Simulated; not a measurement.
## NiGe (Pnma): relaxation for a chemical potential

A reference phase for chemical potentials: NiGe (Pnma).

Method: plane-wave PAW DFT, PBEsol; relaxation of a reference phase for chemical potentials; PAW set soft_1.

**1. The structure**

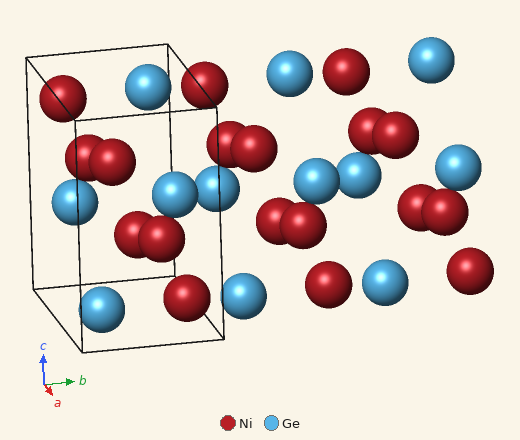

The cell as given, slightly off an axis (nickel red, germanium blue). 1×3×1 cells are drawn. Some periodic images of atoms are drawn too.

**2. Reference phase**

Lattice and positions are set free, within the symmetry that the program keeps.

Input file pbesol/input.yaml:

```yaml
crystal:
  lattice:
    - [5.3296543, 0.0, 0.0]
    - [0.0, 3.4509185, 0.0]
    - [0.0, 0.0, 5.7707292]
  atoms:
    - { symbol: Ni, position: [0.50554278, 0.25, 0.69073393] }
    - { symbol: Ni, position: [0.49445722, 0.75, 0.30926607] }
    - { symbol: Ni, position: [0.00554278, 0.25, 0.80926607] }
    - { symbol: Ni, position: [0.99445722, 0.75, 0.19073393] }
    - { symbol: Ge, position: [0.6896565, 0.25, 0.08698258] }
    - { symbol: Ge, position: [0.3103435, 0.75, 0.91301742] }
    - { symbol: Ge, position: [0.1896565, 0.25, 0.41301742] }
    - { symbol: Ge, position: [0.8103435, 0.75, 0.58698258] }
basis:
  ecutwfc: 420
  xc_grid: 2
hamiltonian:
  xc: pbesol
  pseudopotentials: { kind: paw, paw: { folder: soft_1 }, xc_functional: pbe }
kpoints:
  mp_grid: { grid: [7, 11, 7] }
scf:
  occupations: { method: fermi_dirac, width: 0.05 }
  max_iter: 150
output:
  forces: true
  stress: true
relax:
  f_tol: 0.01
  max_steps: 60
  cell: {}
checkpoint:
  write: "../pbesol.run"
  compress: false
  write_wavefunctions: false
  write_every: 100000
```

Started as:

```bash
> dft run input.yaml --threads 4 --pin off --max-ram 6594MiB --backend cpu --events-out ev --progress --plain --runs-dir out
```

Numbers of over 12 decimals in the logs are rounded to 6 here.

What it wrote:

```text
[... repeated set-up lines and file paths are left out, and long positions are rounded to six places ...]
Engine: dft, aarch64-unknown-linux-gnu
Pseudopotentials: kind: paw
Pseudopotential: Ni, paw, valence charge 18, recommended cutoff 420 eV (normal), soft_1/Ni.paw
Pseudopotential: Ge, paw, valence charge 14, recommended cutoff 420 eV (normal), soft_1/Ge.paw
Functional definition: PBEsol
  exchange = pbesol_x
  correlation = pbesol_c
Crystal: 8 atoms, lattice volume = 106.136 Å³
Basis set: ecut = 420 eV, 2073 PW (Γ), exchange–correlation on 72×48×80 points (8 copies of the dense FFT grid, shifted against one another)
Bands: 77, of which v1, the nominal top of the filled ones, is band 64 counted from 1 (63 counted from 0)
Symmetry: 8 space group operations
Space group: Pnma (ITA 62), of the structure as read, at distance tolerance 4.7e-5 Å
k-points: 96 of 539
Non-local potential: Ni, projectors of the file, l = 0: 3, l = 1: 2, l = 2: 3, l = 3: 1
Non-local potential: Ge, projectors of the file, l = 0: 2, l = 1: 2, l = 2: 3, l = 3: 1
PAW form: soft (Blöchl's): semilocal exchange-correlation on the pseudo side does not see the compensation charge
PAW frozen core: Ni, regenerated for the run's functional, and the local potential with it (the file was generated under x = pbe(κ = 0.804, μ = 0.219515), c = pbe(β = 0.066725))
PAW frozen core: Ge, regenerated for the run's functional, and the local potential with it (the file was generated under x = pbe(κ = 0.804, μ = 0.219515), c = pbe(β = 0.066725))
PAW one-centre angular grid: Ni, 590 points (default); XC on 64 Gauss nodes
PAW one-centre angular grid: Ge, 590 points (default); XC on 64 Gauss nodes
Initial density: superposition of atomic densities (chi_scale 0.1, normalization cell, long waves kept (reshape's long-wave potential 0.00 eV rms))
Initial wavefunctions: pseudopotential atomic-orbital guess
Functional: x = pbesol(κ = 0.804, μ = 0.123457), c = pbesol(β = 0.046)
SCF iter   1: F=—  HF=-40240.821223 eV  |F-HF|=—  |Δ(HF+E_count)|=         —  Δρ=1.54e-1  dr2=2.41e1  ethr=3.10e-3  ⟨swp⟩=5.4  Hψ=23326  notcnv=0  defer=106
preconditioner: auto → Kerker (q_TF=auto, 2.815 Å⁻¹)  [metal: Δε(μ)=0.009 eV  Ē_g=16.469 eV  σ=0.050 eV  W_gap=0.05  n_scr=38 (ndim 8)  ℏωp=35.3 eV  f_vac=0.000  D(μ)=1.65/eV (n_scr^D=8)]
SCF iter   2: F=—  HF=-40238.023615 eV  |F-HF|=—  |Δ(HF+E_count)|=    2.80e0  Δρ=4.63e-2  dr2=3.96e0  ethr=3.10e-3  ⟨swp⟩=3.0  Hψ=11932  notcnv=0  defer=447
SCF iter   3: F=—  HF=-40237.131168 eV  |F-HF|=—  |Δ(HF+E_count)|=   8.92e-1  Δρ=2.33e-2  dr2=1.08e0  ethr=3.09e-3  ⟨swp⟩=2.1  Hψ=9265  notcnv=0  defer=428
SCF iter   4: F=—  HF=-40236.924630 eV  |F-HF|=—  |Δ(HF+E_count)|=   2.07e-1  Δρ=1.02e-2  dr2=6.56e-2  ethr=8.47e-4  ⟨swp⟩=2.1  Hψ=10500  notcnv=0  defer=422
SCF iter   5: F=—  HF=-40236.917683 eV  |F-HF|=—  |Δ(HF+E_count)|=   6.95e-3  Δρ=4.37e-3  dr2=2.10e-2  ethr=5.12e-5  ⟨swp⟩=2.0  Hψ=9323  notcnv=0  defer=419
SCF iter   6: F=—  HF=-40236.915722 eV  |F-HF|=—  |Δ(HF+E_count)|=   1.96e-3  Δρ=9.10e-4  dr2=1.23e-3  ethr=1.64e-5  ⟨swp⟩=1.1  Hψ=7014  notcnv=0  defer=419
SCF iter   7: F=—  HF=-40236.915533 eV  |F-HF|=—  |Δ(HF+E_count)|=   1.89e-4  Δρ=2.34e-4  dr2=6.99e-5  ethr=9.64e-7  ⟨swp⟩=2.0  Hψ=11507  notcnv=0  defer=419
SCF iter   8: F=—  HF=-40236.915498 eV  |F-HF|=—  |Δ(HF+E_count)|=   3.45e-5  Δρ=1.27e-4  dr2=1.65e-5  ethr=5.46e-8  ⟨swp⟩=2.0  Hψ=11424  notcnv=0  defer=419
SCF iter   9: F=—  HF=-40236.915477 eV  |F-HF|=—  |Δ(HF+E_count)|=   2.15e-5  Δρ=2.17e-5  dr2=4.88e-7  ethr=1.29e-8  ⟨swp⟩=2.0  Hψ=9905  notcnv=0  defer=419
SCF iter  10: F=-40236.915476 eV  HF=-40236.915476 eV  |F-HF|=1.34e-8  |Δ(HF+E_count)|=   9.57e-8  Δρ=5.64e-6  dr2=2.89e-8  ethr=7.81e-11  ⟨swp⟩=4.0  Hψ=26261  notcnv=0
SCF 1 converged in 10 iterations: F = -40236.915476 eV  dr2 = 2.89e-8
  greatest PAW one-centre occupation: 1.001 electrons in one spin orbital (limit 2), on the Ni atom at site 3 (counted from 0), in its partial waves of l = 1
relax step   1: F+E_penalty+E_count = -40236.91547644 eV  Δ(F+E_penalty+E_count) = +0.000e0 eV  max|allowed force component| = 4.727e-2 eV/Å  Δτ_max = 0.0000 Å  P = -1.687 GPa  Ω = 106.136 Å³  (10 SCF iters, dr2 threshold 1.00e-7 eV, accepted)
[... the SCF cycles and remarks between the steps are left out from here to the last step ...]
relax step   2: F+E_penalty+E_count = -40236.92319921 eV  Δ(F+E_penalty+E_count) = -7.723e-3 eV  max|allowed force component| = 3.089e-2 eV/Å  Δτ_max = 0.0071 Å  P = -0.487 GPa  Ω = 105.240 Å³  energy of the carried Pulay correction = +4.188e-4 eV  (6 SCF iters, dr2 threshold 8.00e-7 eV, accepted)
relax step   3: F+E_penalty+E_count = -40236.92449455 eV  Δ(F+E_penalty+E_count) = -1.295e-3 eV  max|allowed force component| = 8.598e-3 eV/Å  Δτ_max = 0.0042 Å  P = +0.060 GPa  Ω = 104.838 Å³  energy of the carried Pulay correction = +6.076e-4 eV  (6 SCF iters, dr2 threshold 8.00e-7 eV, accepted)
relax step   4: F+E_penalty+E_count = -40236.92451843 eV  Δ(F+E_penalty+E_count) = -2.388e-5 eV  max|allowed force component| = 2.998e-3 eV/Å  Δτ_max = 0.0009 Å  P = +0.018 GPa  Ω = 104.859 Å³  energy of the carried Pulay correction = +5.982e-4 eV  (6 SCF iters, dr2 threshold 3.08e-8 eV, accepted)
Initial wavefunctions: pseudopotential atomic-orbital guess (no wavefunctions were taken with the density)
iter 1 solved again at ethr=8.95e-8 eV; its pass at ethr=3.10e-3 eV (dr2=1.15e-4 eV) is discarded
SCF iter   1: F=—  HF=-40236.923910 eV  |F-HF|=—  |Δ(HF+E_count)|=         —  Δρ=1.51e-5  dr2=4.48e-8  ethr=8.95e-8  ⟨swp⟩=3.0  Hψ=45485  notcnv=0
SCF iter   2: F=—  HF=-40236.923921 eV  |F-HF|=—  |Δ(HF+E_count)|=   1.13e-5  Δρ=1.64e-5  dr2=1.44e-7  ethr=3.50e-11  ⟨swp⟩=2.3  Hψ=13953  notcnv=0
SCF iter   3: F=—  HF=-40236.923921 eV  |F-HF|=—  |Δ(HF+E_count)|=   1.14e-8  Δρ=4.03e-6  dr2=9.78e-9  ethr=3.50e-11  ⟨swp⟩=2.9  Hψ=15043  notcnv=0
SCF iter   4: F=—  HF=-40236.923921 eV  |F-HF|=—  |Δ(HF+E_count)|=   4.54e-9  Δρ=1.87e-6  dr2=2.32e-9  ethr=7.64e-12  ⟨swp⟩=2.0  Hψ=12006  notcnv=0
SCF iter   5: F=—  HF=-40236.923921 eV  |F-HF|=—  |Δ(HF+E_count)|=  1.75e-10  Δρ=3.70e-7  dr2=1.62e-10  ethr=1.81e-12  ⟨swp⟩=2.4  Hψ=11964  notcnv=0
SCF iter   6: F=-40236.923921 eV  HF=-40236.923921 eV  |F-HF|=7.28e-11  |Δ(HF+E_count)|=  1.02e-10  Δρ=2.46e-7  dr2=6.74e-11  ethr=1.00e-12  ⟨swp⟩=4.1  Hψ=26343  notcnv=0
SCF 5 converged in 6 iterations: F = -40236.923921 eV  dr2 = 6.74e-11
relax step   5: F+E_penalty+E_count = -40236.92392142 eV  Δ(F+E_penalty+E_count) = +5.970e-4 eV  max|allowed force component| = 3.054e-3 eV/Å  Δτ_max = 0.0000 Å  P = +0.018 GPa  Ω = 104.859 Å³  stress off target by 2.70e-2 GPa  SCF on the basis re-selected at this cell (its energy is not comparable with the rows above)  (6 SCF iters)
basis re-selected at this cell: Δ(F+E_penalty+E_count) = +5.970e-4 eV, ΔP = -0.000 GPa vs the last step (what re-selecting the basis moved, of the pressure what is left beyond the Pulay correction that the steps carried, after the strain that the cell walked [...]
SCF converged after 6 iterations
Free energy (F): -40236.923921 eV
Harris-Foulkes:  -40236.923921 eV  (|F-HF|=7.28e-11)
Internal energy: -40236.906666 eV  (E = F + TS)
E sigma→0 (E₀):  -40236.915294 eV
Entropy (-TS):   -0.017256 eV (-2.157 meV/atom)
Fermi energy:    15.694135 eV
--- Per-component energies (eV) ---
  E_band       = -1548.918425
  E_kinetic    = 1748.548675
  E_local      = -19533.636095  (includes V_loc(G=0)·N_el)
  E_nonlocal   = 416.235756
  E_hartree    = 10117.343100
  E_xc         = -739.963392
  E_vxc        = -851.375627  (∫ρ·V_xc dr)
  E_paw        = -14382.964135  (= ΣΔE_a)
  E_vpaw       = -3563.380478  (= ΣTr[D̂ρ^β])
  E_aug_tail   = 0.003691  (compensation charges beyond the density's cutoff)
  E_ewald      = -17866.935174
  E_core_change = 4.460908  (= ΣΔE_core)
  E_smearing   = -0.017256  (= −TS)
  E_closure    = 0.000000  (closes the sum)
  Σ components = -40236.923921   (vs F -40236.923921, Δ=0.00e0)
--- Forces (eV/Å), atoms counted from 1 ---
  atom   1  Ni     0.00031833     0.00000000    -0.00032383
  atom   2  Ni    -0.00031833    -0.00000000     0.00032383
  atom   3  Ni     0.00031833    -0.00000000     0.00032383
  atom   4  Ni    -0.00031833     0.00000000    -0.00032383
  atom   5  Ge     0.00128933    -0.00000000     0.00305403
  atom   6  Ge    -0.00128933     0.00000000    -0.00305403
  atom   7  Ge     0.00128933    -0.00000000    -0.00305403
  atom   8  Ge    -0.00128933     0.00000000     0.00305403
  max |Σ_I F_I| component: 1.73e-18 eV/Å
--- Stress (GPa, compression-positive) ---
        0.020882      -0.000000      -0.000000
       -0.000000       0.006643      -0.000000
       -0.000000      -0.000000       0.026993
  P = ⅓ Tr σ = 0.0182 GPa (0.182 kbar)
--- Relaxed structure (4 steps of the walk, 4 accepted, 1 SCFs on fresh bases) ---
  F+E_penalty+E_count = -40236.92392142 eV   max|allowed force component| = 3.054e-3 eV/Å   (the final SCF, on the basis selected at the relaxed cell)
  cell:  # Å, volume = 104.8585 Å³
    - [5.315347, 0.0, 0.0]
    - [0.0, 3.440436, 0.0]
    - [0.0, 0.0, 5.734014]
  atoms:
    - { symbol: Ni, position: [0.506950, 0.25, 0.689125] }
    - { symbol: Ni, position: [0.493050, 0.750000, 0.310875] }
    - { symbol: Ni, position: [0.006950, 0.25, 0.810875] }
    - { symbol: Ni, position: [0.993050, 0.750000, 0.189125] }
    - { symbol: Ge, position: [0.688780, 0.25, 0.088447] }
    - { symbol: Ge, position: [0.311220, 0.750000, 0.911553] }
    - { symbol: Ge, position: [0.188780, 0.25, 0.411553] }
    - { symbol: Ge, position: [0.811220, 0.750000, 0.588447] }
```

Elapsed: 61 s, on 4 threads of Arm Neoverse V1, shared host; peak memory 0.91 GiB.

This run has no spin polarisation, although Ni can carry a moment.

The steps of the relaxation:

```csv
step,energy less that of the first step (eV),largest force component (eV/Å),pressure (GPa),volume (Å³)
1,0.0000,0.0473,-1.69,106.14
2,-0.0077,0.0309,-0.49,105.24
3,-0.0090,0.0086,0.06,104.84
4,-0.0090,0.0030,0.02,104.86
5*,-0.0084,0.0031,0.02,104.86
```

Relaxation steps marked * repeat the geometry before them on a plane-wave basis chosen anew for their cell, so energy and pressure can jump there.

Forces are held to the 8 operations that the run works with; a distortion that breaks them can't arise in this run.

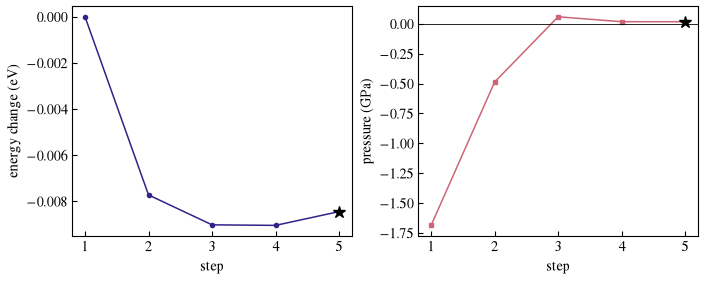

Energy and pressure along the relaxation. Stars mark steps on a basis chosen anew.

```csv
"conventional cell, symmetrised",before,after,change
a (Å),5.330,5.315,-0.3 %
b (Å),3.451,3.440,-0.3 %
c (Å),5.771,5.734,-0.6 %
volume (Å³/atom),13.27,13.11,-1.2 %
```

The atoms that moved most (Å, as changes of fractional coordinates times the final cell):

```csv
atom,dx,dy,dz,length
Ni1,0.007,0.000,-0.009,0.012
Ni2,-0.007,0.000,0.009,0.012
Ni4,-0.007,0.000,-0.009,0.012
Ni3,0.007,0.000,0.009,0.012
Ge5,-0.005,0.000,0.008,0.010
Ge8,0.005,0.000,0.008,0.010
Ge7,-0.005,0.000,-0.008,0.010
Ge6,0.005,0.000,-0.008,0.010
```

The relaxed structure:

```xyz
8
Lattice="5.3153 0.0000 0.0000 0.0000 3.4404 0.0000 0.0000 0.0000 5.7340" Properties=species:S:1:pos:R:3 pbc="T T T"
Ni    2.6946    0.8601    3.9515
Ni    2.6207    2.5803    1.7826
Ni    0.0369    0.8601    4.6496
Ni    5.2784    2.5803    1.0844
Ge    3.6611    0.8601    0.5072
Ge    1.6542    2.5803    5.2269
Ge    1.0034    0.8601    2.3599
Ge    4.3119    2.5803    3.3742
```

Numbers from this step:

```
energy per atom on the program's zero : -5029.6144 eV
```

The relaxation ends with a largest force component of 0.0031 eV/Å and a pressure of 0.02 GPa.

**3. Outcome**

```json
{"formation energy from Ni (fcc) and Ge (diamond)": "-0.374 eV/atom", "volume per atom, start and end": "13.27 and 13.11 Å³", "cell vectors at the end, lengths": "5.315, 3.440, 5.734 Å"}
```

The cell shrank by 1.2 % in volume. First to last step the energy falls by 0.008 eV, across changes of basis; the largest move, 0.012 Å, is that of Ni1 and 3 other atoms alike. The energy per atom is on the program's own zero and has a meaning only in differences between runs alike.

[Logs are printed without paths, hosts, clocks, repeated set-up lines and the standing remarks that a program may print on its own settings, such as how far it seeks lower states.]

[Elemental Th, Pa, Ac and Ra were run at their measured lattice, without relaxation.]

[Hosts, paths, dates, database ids (printed as entryN), source tags and the programs' standing remarks are cut or masked in the printed files.]
